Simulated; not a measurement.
# BGeH3 (triplet): PBE, BLYP, r2SCAN, PBE0, B3LYP over vertical spin and charge gaps and displaced geometries, cc-pVDZ, part 2 of 3

Gaussian basis; cc-pVDZ, all electrons in the functionals.

## (16) r2SCAN, displaced geometry v1

The input, in.yaml:

```yaml
crystal:
  periodic: [false, false, false]
  atoms:
    - {symbol: Ge, position_ang: [-0.000115, 0.001784, 0.240328]}
    - {symbol: B, position_ang: [0.030064, -0.014356, -1.812222]}
    - {symbol: H, position_ang: [0.697387, 1.297185, 0.803946]}
    - {symbol: H, position_ang: [-1.563966, -0.017956, 0.531516]}
    - {symbol: H, position_ang: [0.552381, -1.253836, 0.782258]}
basis:
  gaussian: {orbitals: cc-pVDZ}
magnetization: {spin_polarized: true, initial_magnetization: 2}
hamiltonian: {xc: {name: r2SCAN}}
```

Command:

```bash
$ dft run in.yaml --threads 1 --pin off --events-out ev --progress --plain --max-ram 2393MiB
```

The program printed, shortened:

```text
Functional definition: r2SCAN
  name "r2SCAN"
  cite "Furness, Kaplan, Ning, Perdew & Sun, J. Phys. Chem. Lett. 11, 8208 (2020) doi:10.1021/acs.jpclett.0c02405"
  cite "Furness, Kaplan, Ning, Perdew & Sun, J. Phys. Chem. Lett. 11, 9248 (2020) doi:10.1021/acs.jpclett.0c03077"
  parent r2scan
[...]
703 factors; their error is unknown
[...]
mean field -57236.62119677 eV, -2103.4070326062 hartree, gradient 9.4e-6 eV, S^2 2.003796; 3 other end points of the search recorded, 0 dependent functions left out
reference -57236.62120763 eV, -2103.4070330052 hartree; 21, 19 occupied and 35, 37 virtual orbitals, 703 factors
Total energy: -57236.62120763 eV, -2103.4070330052 hartree
```

It took 14 s on 1 thread of Arm Neoverse V1, shared host.

From the report: ⟨S²⟩ of the determinant 2.004 (pure triplet: 2.00).

From charge 0, triplet: +0.090 eV.

## (17) r2SCAN, displaced geometry v2

The input, in.yaml:

```yaml
crystal:
  periodic: [false, false, false]
  atoms:
    - {symbol: Ge, position_ang: [0.021502, 0.001305, 0.236353]}
    - {symbol: B, position_ang: [-0.112361, 0.009681, -1.793449]}
    - {symbol: H, position_ang: [0.583619, 1.229488, 0.857152]}
    - {symbol: H, position_ang: [-1.491849, -0.078108, 0.573133]}
    - {symbol: H, position_ang: [0.563824, -1.349300, 0.772482]}
basis:
  gaussian: {orbitals: cc-pVDZ}
magnetization: {spin_polarized: true, initial_magnetization: 2}
hamiltonian: {xc: {name: r2SCAN}}
```

Launched as before.

The program printed, shortened:

```text
Functional definition: r2SCAN
  name "r2SCAN"
  cite "Furness, Kaplan, Ning, Perdew & Sun, J. Phys. Chem. Lett. 11, 8208 (2020) doi:10.1021/acs.jpclett.0c02405"
  cite "Furness, Kaplan, Ning, Perdew & Sun, J. Phys. Chem. Lett. 11, 9248 (2020) doi:10.1021/acs.jpclett.0c03077"
  parent r2scan
[...]
703 factors; their error is unknown
[...]
mean field -57236.64549800 eV, -2103.4079256597 hartree, gradient 7.1e-6 eV, S^2 2.003854; 3 other end points of the search recorded, 0 dependent functions left out
reference -57236.64550872 eV, -2103.4079260538 hartree; 21, 19 occupied and 35, 37 virtual orbitals, 703 factors
Total energy: -57236.64550872 eV, -2103.4079260538 hartree
```

It took 14 s on 1 thread of Arm Neoverse V1, shared host.

From the report: ⟨S²⟩ of the determinant 2.004 (pure triplet: 2.00).

From charge 0, triplet: +0.066 eV.

## (18) PBE0, charge 0, triplet

The input, in.yaml:

```yaml
crystal:
  periodic: [false, false, false]
  atoms:
    - {symbol: Ge, position_ang: [-0.001461, 0.000000, 0.237148]}
    - {symbol: B, position_ang: [0.029551, 0.000003, -1.804248]}
    - {symbol: H, position_ang: [0.648910, 1.252233, 0.854533]}
    - {symbol: H, position_ang: [-1.509666, -0.000094, 0.552300]}
    - {symbol: H, position_ang: [0.649065, -1.252153, 0.854532]}
basis:
  gaussian: {orbitals: cc-pVDZ}
magnetization: {spin_polarized: true, initial_magnetization: 2}
hamiltonian: {xc: {name: PBE0}}
output: {forces: true, orbitals: {seedname: orbitals}}
```

Same command.

The program printed:

```text
Functional definition: PBE0
  name "PBE0"
  cite "Adamo & Barone, J. Chem. Phys. 110, 6158 (1999) doi:10.1063/1.478522"
  cite "Perdew, Burke & Ernzerhof, Phys. Rev. Lett. 77, 3865 (1996) doi:10.1103/PhysRevLett.77.3865"
  parent pbe
  parameter a = 0.25
  parameter kappa = 0.804
  parameter beta = 0.06672455060314922
  exchange = (1 - a)*pbe_x(kappa = kappa, mu = beta*pi^2/3) + a*exact_x
  correlation = pbe_c(beta = beta)
588 factors; integrals over basis functions are off by at most 9.6e-4 eV
mean field evaluation 1: about -57228.7852 eV, gradient 5.5e0 eV
mean field evaluation 2: about -57229.1440 eV, gradient 1.6e0 eV
mean field evaluation 4: about -57229.1962 eV, gradient 3.4e-1 eV
mean field evaluation 8: about -57229.2296 eV, gradient 3.0e-2 eV
mean field evaluation 16: about -57229.2297 eV, gradient 5.4e-5 eV
mean field -57229.22965334 eV, -2103.1353983951 hartree, gradient 1.2e-7 eV, S^2 2.002397; 1 other end points of the search recorded, 0 dependent functions left out
the calculation of the forces begins
reference -57229.22967853 eV, -2103.1353993207 hartree; 21, 19 occupied and 35, 37 virtual orbitals, 588 factors
Total energy: -57229.22967853 eV, -2103.1353993207 hartree
Atom 0 at    -0.001461     0.000000     0.237148 Å, force     0.017035     0.000001    -0.005842 eV/Å
Atom 1 at     0.029551     0.000003    -1.804248 Å, force     0.000240     0.000000    -0.067287 eV/Å
Atom 2 at     0.648910     1.252233     0.854533 Å, force     0.025635     0.061301     0.028245 eV/Å
Atom 3 at    -1.509666    -0.000094     0.552300 Å, force    -0.068553    -0.000004     0.016638 eV/Å
Atom 4 at     0.649065    -1.252153     0.854532 Å, force     0.025643    -0.061298     0.028245 eV/Å
Dipole moment:     0.007698     0.000000     0.114812 e Å
```

Run time: 6 s. Hardware: 1 thread of Arm Neoverse V1, shared host.

From the report: ⟨S²⟩ of the determinant 2.002 (pure triplet: 2.00).

Orbitals, density, ELF and potential are computed afterwards from the orbital file.

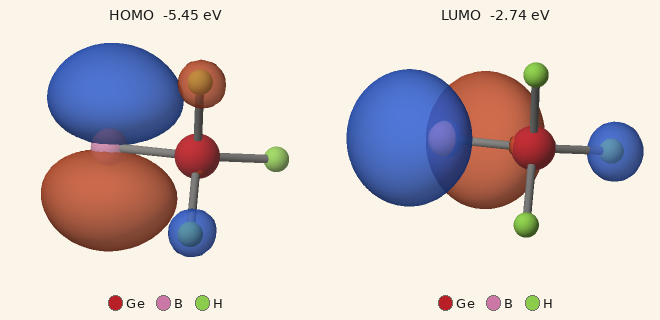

Frontier orbitals at PBE0/cc-pVDZ (alpha spin); each surface holds 70 % of the orbital's density, blue and red mark the sign.

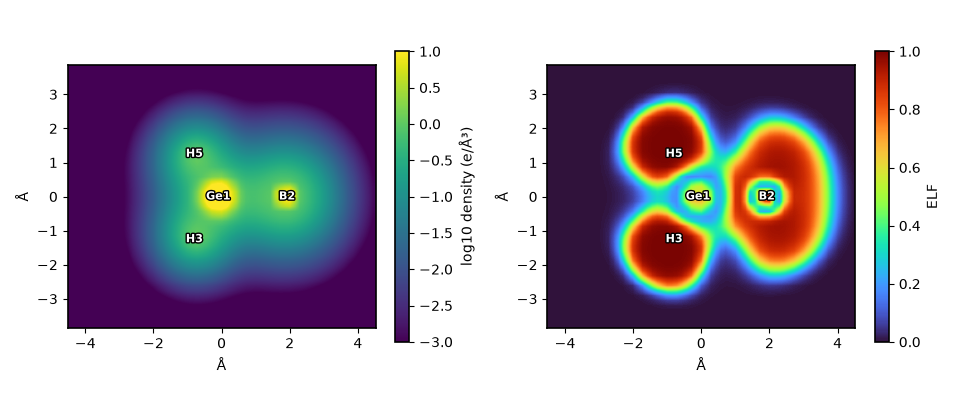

Density (left) and ELF (right) in a plane through or near 4 of the atoms.

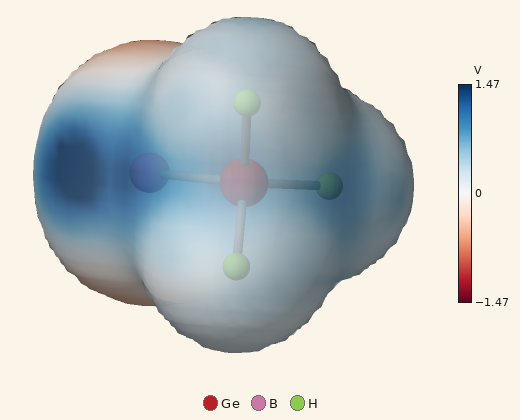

Electrostatic potential on the surface of density 0.002 e/bohr³; red is low, blue high. It runs from -0.50 to 1.47 V.

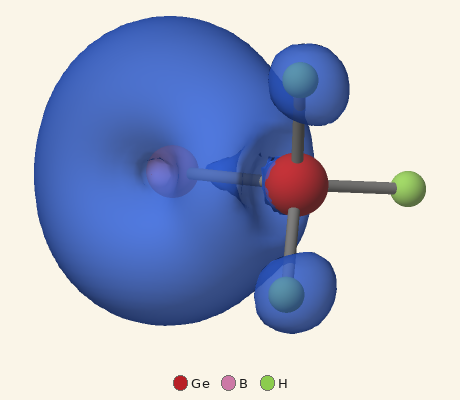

Spin density at ±0.02 e/Å³ (alpha excess blue, beta excess red).

## (19) PBE0, charge 0, singlet

Edit in.yaml of step 18 so:

```diff
@@ -10,4 +10,4 @@
   gaussian: {orbitals: cc-pVDZ}
-magnetization: {spin_polarized: true, initial_magnetization: 2}
+magnetization: {spin_polarized: true, initial_magnetization: 0}
 hamiltonian: {xc: {name: PBE0}}
-output: {forces: true, orbitals: {seedname: orbitals}}
+output: {orbitals: {seedname: orbitals}}
```

Launched as before.

The program printed, shortened:

```text
Functional definition: PBE0
  name "PBE0"
  cite "Adamo & Barone, J. Chem. Phys. 110, 6158 (1999) doi:10.1063/1.478522"
  cite "Perdew, Burke & Ernzerhof, Phys. Rev. Lett. 77, 3865 (1996) doi:10.1103/PhysRevLett.77.3865"
  parent pbe
[...]
588 factors; integrals over basis functions are off by at most 9.6e-4 eV
[...]
mean field -57229.65154001 eV, -2103.1509024441 hartree, gradient 3.4e-6 eV, S^2 0.445781; 6 other end points of the search recorded, 0 dependent functions left out
reference -57229.65156408 eV, -2103.1509033289 hartree; 20, 20 occupied and 36, 36 virtual orbitals, 588 factors
Total energy: -57229.65156408 eV, -2103.1509033289 hartree
```

Wall time 9.5 s (1 thread of Arm Neoverse V1, shared host).

From the report: ⟨S²⟩ of the determinant 0.446 (pure singlet: 0.00).

From charge 0, triplet: -0.422 eV.

The fields below are evaluated on a grid from the run's orbitals.

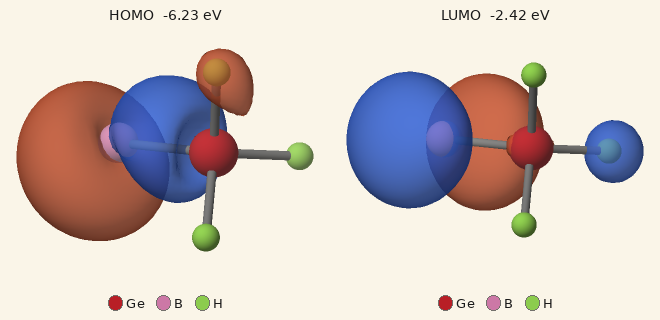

Frontier orbitals at PBE0/cc-pVDZ (alpha spin); each surface holds 70 % of the orbital's density, blue and red mark the sign.

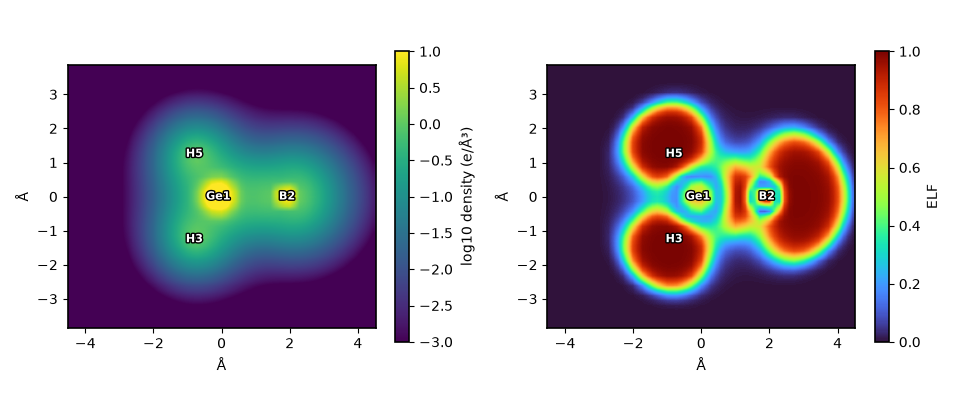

Density (left) and ELF (right) in a plane through or near 4 of the atoms.

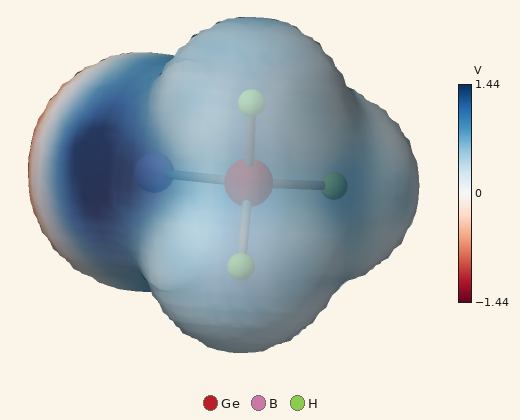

Electrostatic potential on the surface of density 0.002 e/bohr³; red is low, blue high. It runs from -1.25 to 1.44 V.

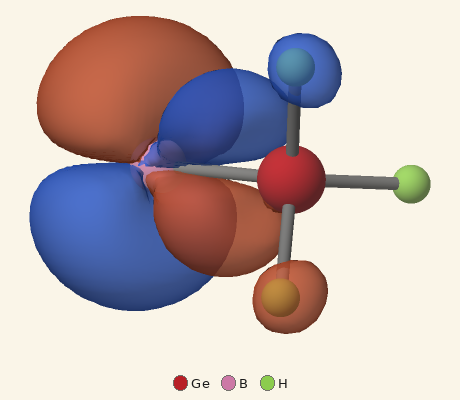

Spin density at ±0.02 e/Å³ (alpha excess blue, beta excess red).

## (20) PBE0, charge 0, quintet

Edit in.yaml of step 19 so:

```diff
@@ -10,4 +10,4 @@
   gaussian: {orbitals: cc-pVDZ}
-magnetization: {spin_polarized: true, initial_magnetization: 0}
+magnetization: {spin_polarized: true, initial_magnetization: 4}
 hamiltonian: {xc: {name: PBE0}}
-output: {orbitals: {seedname: orbitals}}
+output: {forces: true, orbitals: {seedname: orbitals}}
```

Same command.

The program printed:

```text
Functional definition: PBE0
  name "PBE0"
  cite "Adamo & Barone, J. Chem. Phys. 110, 6158 (1999) doi:10.1063/1.478522"
  cite "Perdew, Burke & Ernzerhof, Phys. Rev. Lett. 77, 3865 (1996) doi:10.1103/PhysRevLett.77.3865"
  parent pbe
  parameter a = 0.25
  parameter kappa = 0.804
  parameter beta = 0.06672455060314922
  exchange = (1 - a)*pbe_x(kappa = kappa, mu = beta*pi^2/3) + a*exact_x
  correlation = pbe_c(beta = beta)
588 factors; integrals over basis functions are off by at most 9.6e-4 eV
mean field evaluation 1: about -57221.0077 eV, gradient 1.5e1 eV
mean field evaluation 2: about -57211.0287 eV, gradient 3.4e1 eV
mean field evaluation 4: about -57224.4738 eV, gradient 4.5e0 eV
mean field evaluation 8: about -57224.7453 eV, gradient 3.5e-1 eV
mean field evaluation 16: about -57224.7468 eV, gradient 1.0e-3 eV
mean field evaluation 32: about -57223.4854 eV, gradient 1.2e0 eV
mean field -57224.74677881 eV, -2102.9706557947 hartree, gradient 3.5e-5 eV, S^2 6.004364; 4 other end points of the search recorded, 0 dependent functions left out
the calculation of the forces begins
reference -57224.74680436 eV, -2102.9706567336 hartree; 22, 18 occupied and 34, 38 virtual orbitals, 588 factors
Total energy: -57224.74680436 eV, -2102.9706567336 hartree
Atom 0 at    -0.001461     0.000000     0.237148 Å, force     0.188222     0.000011     1.687954 eV/Å
Atom 1 at     0.029551     0.000003    -1.804248 Å, force    -0.033502    -0.000001    -1.316022 eV/Å
Atom 2 at     0.648910     1.252233     0.854533 Å, force     0.191323     0.228556    -0.089140 eV/Å
Atom 3 at    -1.509666    -0.000094     0.552300 Å, force    -0.537395    -0.000033    -0.193652 eV/Å
Atom 4 at     0.649065    -1.252153     0.854532 Å, force     0.191351    -0.228532    -0.089140 eV/Å
Dipole moment:    -0.037670    -0.000003     0.617827 e Å
```

It took 7.5 s on 1 thread of Arm Neoverse V1, shared host.

From the report: ⟨S²⟩ of the determinant 6.004 (pure quintet: 6.00).

From charge 0, triplet: +4.483 eV.

## (21) PBE0, charge 1, doublet

Edit in.yaml of step 20 so:

```diff
@@ -10,3 +10,4 @@
   gaussian: {orbitals: cc-pVDZ}
-magnetization: {spin_polarized: true, initial_magnetization: 4}
+total_charge: 1
+magnetization: {spin_polarized: true, initial_magnetization: 1}
 hamiltonian: {xc: {name: PBE0}}
```

Launched as before.

The program printed:

```text
Functional definition: PBE0
  name "PBE0"
  cite "Adamo & Barone, J. Chem. Phys. 110, 6158 (1999) doi:10.1063/1.478522"
  cite "Perdew, Burke & Ernzerhof, Phys. Rev. Lett. 77, 3865 (1996) doi:10.1103/PhysRevLett.77.3865"
  parent pbe
  parameter a = 0.25
  parameter kappa = 0.804
  parameter beta = 0.06672455060314922
  exchange = (1 - a)*pbe_x(kappa = kappa, mu = beta*pi^2/3) + a*exact_x
  correlation = pbe_c(beta = beta)
588 factors; integrals over basis functions are off by at most 9.6e-4 eV
mean field evaluation 1: about -57219.9509 eV, gradient 1.1e1 eV
mean field evaluation 2: about -57218.9600 eV, gradient 1.6e1 eV
mean field evaluation 4: about -57221.3387 eV, gradient 9.4e-1 eV
mean field evaluation 8: about -57221.3752 eV, gradient 8.6e-3 eV
mean field evaluation 16: about -57221.3752 eV, gradient 3.2e-5 eV
mean field -57221.37516129 eV, -2102.8467511363 hartree, gradient 3.2e-5 eV, S^2 0.753519; 0 other end points of the search recorded, 0 dependent functions left out
the calculation of the forces begins
reference -57221.37518596 eV, -2102.8467520428 hartree; 20, 19 occupied and 36, 37 virtual orbitals, 588 factors
Total energy: -57221.37518596 eV, -2102.8467520428 hartree
Atom 0 at    -0.001461     0.000000     0.237148 Å, force    -0.118609    -0.000008     2.017535 eV/Å
Atom 1 at     0.029551     0.000003    -1.804248 Å, force     0.085893     0.000006    -0.657876 eV/Å
Atom 2 at     0.648910     1.252233     0.854533 Å, force     0.065869     0.099690    -0.499263 eV/Å
Atom 3 at    -1.509666    -0.000094     0.552300 Å, force    -0.099034    -0.000006    -0.361134 eV/Å
Atom 4 at     0.649065    -1.252153     0.854532 Å, force     0.065881    -0.099681    -0.499263 eV/Å
Dipole moment:     0.030701     0.000002    -0.781265 e Å
```

Run time: 3 s. Hardware: 1 thread of Arm Neoverse V1, shared host.

From the report: ⟨S²⟩ of the determinant 0.754 (pure doublet: 0.75).

From charge 0, triplet: +7.854 eV.

The fields below are evaluated on a grid from the run's orbitals.

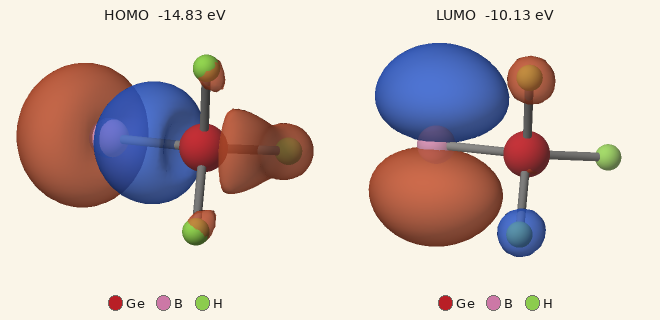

Frontier orbitals at PBE0/cc-pVDZ (alpha spin); each surface holds 70 % of the orbital's density, blue and red mark the sign.

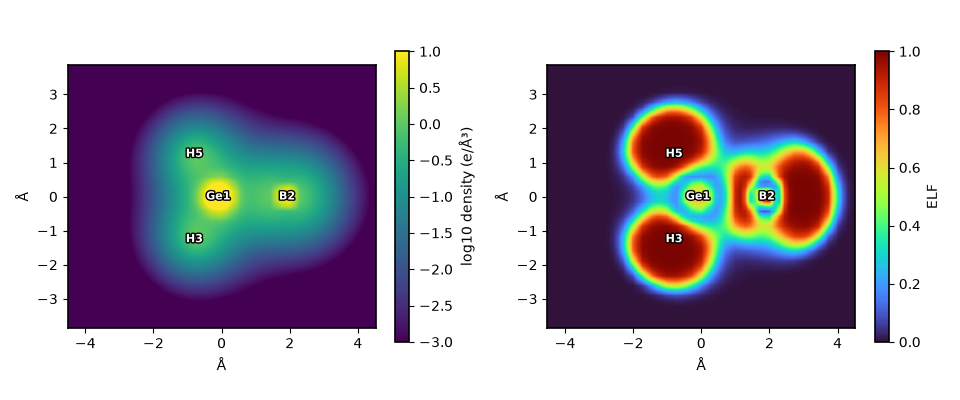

Density (left) and ELF (right) in a plane through or near 4 of the atoms.

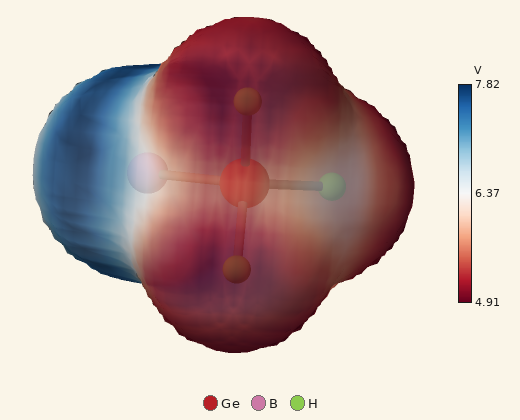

The potential that a unit positive charge feels on the 0.002 e/bohr³ surface, from 4.91 to 7.82 V.

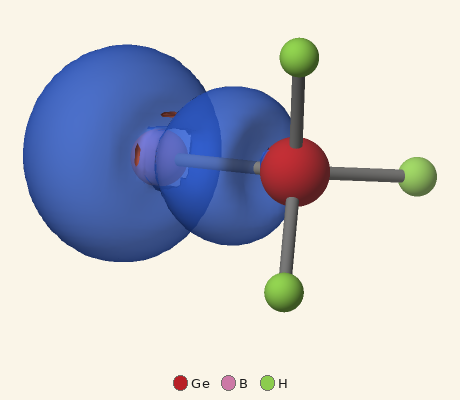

Spin density at ±0.03 e/Å³ (alpha excess blue, beta excess red).

## (22) PBE0, charge 1, quartet

Edit in.yaml of step 21 so:

```diff
@@ -11,4 +11,4 @@
 total_charge: 1
-magnetization: {spin_polarized: true, initial_magnetization: 1}
+magnetization: {spin_polarized: true, initial_magnetization: 3}
 hamiltonian: {xc: {name: PBE0}}
-output: {forces: true, orbitals: {seedname: orbitals}}
+output: {orbitals: {seedname: orbitals}}
```

Launched as before.

The program printed, shortened:

```text
Functional definition: PBE0
  name "PBE0"
  cite "Adamo & Barone, J. Chem. Phys. 110, 6158 (1999) doi:10.1063/1.478522"
  cite "Perdew, Burke & Ernzerhof, Phys. Rev. Lett. 77, 3865 (1996) doi:10.1103/PhysRevLett.77.3865"
  parent pbe
[...]
588 factors; integrals over basis functions are off by at most 9.6e-4 eV
[...]
mean field -57217.18967675 eV, -2102.6929374165 hartree, gradient 1.9e-6 eV, S^2 3.755031; 16 other end points of the search recorded, 0 dependent functions left out
reference -57217.18970274 eV, -2102.6929383716 hartree; 21, 18 occupied and 35, 38 virtual orbitals, 588 factors
Total energy: -57217.18970274 eV, -2102.6929383716 hartree
```

It took 20 s on 1 thread of Arm Neoverse V1, shared host.

From the report: ⟨S²⟩ of the determinant 3.755 (pure quartet: 3.75).

From charge 0, triplet: +12.040 eV.

## (23) PBE0, displaced geometry v1

The input, in.yaml:

```yaml
crystal:
  periodic: [false, false, false]
  atoms:
    - {symbol: Ge, position_ang: [-0.000115, 0.001784, 0.240328]}
    - {symbol: B, position_ang: [0.030064, -0.014356, -1.812222]}
    - {symbol: H, position_ang: [0.697387, 1.297185, 0.803946]}
    - {symbol: H, position_ang: [-1.563966, -0.017956, 0.531516]}
    - {symbol: H, position_ang: [0.552381, -1.253836, 0.782258]}
basis:
  gaussian: {orbitals: cc-pVDZ}
magnetization: {spin_polarized: true, initial_magnetization: 2}
hamiltonian: {xc: {name: PBE0}}
output: {orbitals: {seedname: orbitals}}
```

Launched as before.

The program printed, shortened:

```text
Functional definition: PBE0
  name "PBE0"
  cite "Adamo & Barone, J. Chem. Phys. 110, 6158 (1999) doi:10.1063/1.478522"
  cite "Perdew, Burke & Ernzerhof, Phys. Rev. Lett. 77, 3865 (1996) doi:10.1103/PhysRevLett.77.3865"
  parent pbe
[...]
588 factors; integrals over basis functions are off by at most 8.9e-4 eV
[...]
mean field -57229.14240431 eV, -2103.1321920524 hartree, gradient 4.3e-6 eV, S^2 2.002410; 2 other end points of the search recorded, 0 dependent functions left out
reference -57229.14242902 eV, -2103.1321929606 hartree; 21, 19 occupied and 35, 37 virtual orbitals, 588 factors
Total energy: -57229.14242902 eV, -2103.1321929606 hartree
```

It took 5.5 s on 1 thread of Arm Neoverse V1, shared host.

From the report: ⟨S²⟩ of the determinant 2.002 (pure triplet: 2.00).

From charge 0, triplet: +0.087 eV.

## (24) PBE0, displaced geometry v2

The input, in.yaml:

```yaml
crystal:
  periodic: [false, false, false]
  atoms:
    - {symbol: Ge, position_ang: [0.021502, 0.001305, 0.236353]}
    - {symbol: B, position_ang: [-0.112361, 0.009681, -1.793449]}
    - {symbol: H, position_ang: [0.583619, 1.229488, 0.857152]}
    - {symbol: H, position_ang: [-1.491849, -0.078108, 0.573133]}
    - {symbol: H, position_ang: [0.563824, -1.349300, 0.772482]}
basis:
  gaussian: {orbitals: cc-pVDZ}
magnetization: {spin_polarized: true, initial_magnetization: 2}
hamiltonian: {xc: {name: PBE0}}
output: {orbitals: {seedname: orbitals}}
```

Same command.

The program printed, shortened:

```text
Functional definition: PBE0
  name "PBE0"
  cite "Adamo & Barone, J. Chem. Phys. 110, 6158 (1999) doi:10.1063/1.478522"
  cite "Perdew, Burke & Ernzerhof, Phys. Rev. Lett. 77, 3865 (1996) doi:10.1103/PhysRevLett.77.3865"
  parent pbe
[...]
588 factors; integrals over basis functions are off by at most 9.1e-4 eV
[...]
mean field -57229.15815820 eV, -2103.1327709974 hartree, gradient 7.3e-6 eV, S^2 2.002508; 2 other end points of the search recorded, 0 dependent functions left out
reference -57229.15818318 eV, -2103.1327719151 hartree; 21, 19 occupied and 35, 37 virtual orbitals, 588 factors
Total energy: -57229.15818318 eV, -2103.1327719151 hartree
```

Wall time 5.5 s (1 thread of Arm Neoverse V1, shared host).

From the report: ⟨S²⟩ of the determinant 2.003 (pure triplet: 2.00).

From charge 0, triplet: +0.071 eV.

## (25) B3LYP, charge 0, triplet

The input, in.yaml:

```yaml
crystal:
  periodic: [false, false, false]
  atoms:
    - {symbol: Ge, position_ang: [-0.001461, 0.000000, 0.237148]}
    - {symbol: B, position_ang: [0.029551, 0.000003, -1.804248]}
    - {symbol: H, position_ang: [0.648910, 1.252233, 0.854533]}
    - {symbol: H, position_ang: [-1.509666, -0.000094, 0.552300]}
    - {symbol: H, position_ang: [0.649065, -1.252153, 0.854532]}
basis:
  gaussian: {orbitals: cc-pVDZ}
magnetization: {spin_polarized: true, initial_magnetization: 2}
hamiltonian: {xc: {name: B3LYP}}
```

Launched as before.

The program printed, shortened:

```text
Functional definition: B3LYP
  name "B3LYP"
  cite "Stephens, Devlin, Chabalowski & Frisch, J. Phys. Chem. 98, 11623 (1994) doi:10.1021/j100096a001"
  cite "Becke, Phys. Rev. A 38, 3098 (1988) doi:10.1103/PhysRevA.38.3098"
  cite "Lee, Yang & Parr, Phys. Rev. B 37, 785 (1988) doi:10.1103/PhysRevB.37.785"
  cite "Vosko, Wilk & Nusair, Can. J. Phys. 58, 1200 (1980) doi:10.1139/p80-159"
[...]
588 factors; integrals over basis functions are off by at most 9.6e-4 eV
[...]
mean field -57238.77307404 eV, -2103.4861126371 hartree, gradient 7.9e-6 eV, S^2 2.002260; 1 other end points of the search recorded, 0 dependent functions left out
reference -57238.77329566 eV, -2103.4861207816 hartree; 21, 19 occupied and 35, 37 virtual orbitals, 588 factors
Total energy: -57238.77329566 eV, -2103.4861207816 hartree
```

Wall time 3.9 s (1 thread of Arm Neoverse V1, shared host).

From the report: ⟨S²⟩ of the determinant 2.002 (pure triplet: 2.00).

[end of part 2 of 3]
